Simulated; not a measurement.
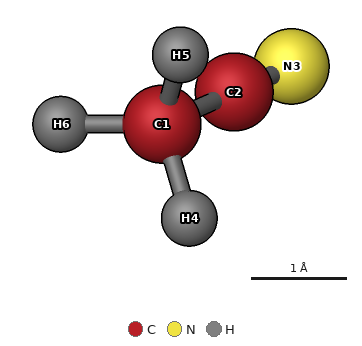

*The input geometry (ball-and-stick view, seen at a tilt; atoms are numbered from 1 in the order of the input).*

Bond lengths as drawn: C–C 1.45 Å, C–H 1.09 Å and C–N 1.15 Å.

Run report: C2H3N, single-point calculation

- system: C2H3N
- method: RKS r2SCAN-D4/def2-TZVPPD

The input adds 2 ghost centres (basis functions without nuclei or electrons, not drawn) at the places of a partner molecule, so the energy is that in the basis of the pair. The geometry: rigid move from PBE0-D4/def2-TZVP.

### Input file
```yaml
crystal:
  periodic: [false, false, false]
  atoms:
    - {symbol: C, position_ang: [-0.644465, -0.981942, 3.177094]}
    - {symbol: C, position_ang: [-0.366661, -0.563728, 1.819810]}
    - {symbol: N, position_ang: [-0.146540, -0.232267, 0.744090]}
    - {symbol: H, position_ang: [-0.729676, -2.068580, 3.221317]}
    - {symbol: H, position_ang: [0.162572, -0.661663, 3.837482]}
    - {symbol: H, position_ang: [-1.580493, -0.537958, 3.518756]}
basis:
  gaussian:
    orbitals: "def2-TZVPPD.json"
    ghost_atoms:
      - {symbol: Br, position_ang: [0.817768, 1.251798, -4.045518]}
      - {symbol: H, position_ang: [0.547361, 0.832285, -2.694425]}
hamiltonian: {xc: r2scan, dispersion: d4}
```

Run on 4 threads of AMD EPYC, 15 GiB of memory available, shared host.

Launch command:
```bash
dft run in.yaml --threads 4 --pin off --events-out ev --progress --plain --max-ram 9574MiB
```

### What the program printed
```
Functional definition: r2SCAN
  name "r2SCAN"
  cite "Furness, Kaplan, Ning, Perdew & Sun, J. Phys. Chem. Lett. 11, 8208 (2020) doi:10.1021/acs.jpclett.0c02405"
  cite "Furness, Kaplan, Ning, Perdew & Sun, J. Phys. Chem. Lett. 11, 9248 (2020) doi:10.1021/acs.jpclett.0c03077"
  parent r2scan
  parameter k0 = 0.174
  parameter k1 = 0.065
  parameter a1 = 4.9479
  exchange = r2scan_x(k0 = k0, k1 = k1, a1 = a1)
  correlation = r2scan_c
1170 factors; their error is unknown
mean field evaluation 1: about -3604.9105 eV, gradient 5.6e1 eV
mean field evaluation 2: about -3599.2855 eV, gradient 7.2e1 eV
mean field evaluation 4: about -3611.6106 eV, gradient 2.8e0 eV
mean field evaluation 8: about -3611.6388 eV, gradient 7.1e-2 eV
mean field evaluation 16: about -3611.6183 eV, gradient 4.0e-5 eV
mean field -3611.61830418 eV, -132.7245246359 hartree, gradient 4.0e-5 eV, S^2 0.000000; 0 other end points of the search recorded, 0 dependent functions left out
reference -3611.61831543 eV, -132.7245250494 hartree; 11, 11 occupied and 225, 225 virtual orbitals, 1170 factors
Total energy: -3611.63372453 eV, -132.7250913233 hartree
```

### Results in brief

| quantity | value |
| --- | --- |
| outcome | converged |
| total energy | −3611.6337 eV |
| mean-field energy | −3611.6183 eV |
| dispersion energy | −0.0154 eV |
| SCF solution under orbital rotations | stable |
| wall time | 0.85 s (CPU time 2.8 s) |
| peak memory | 0.48 GiB |
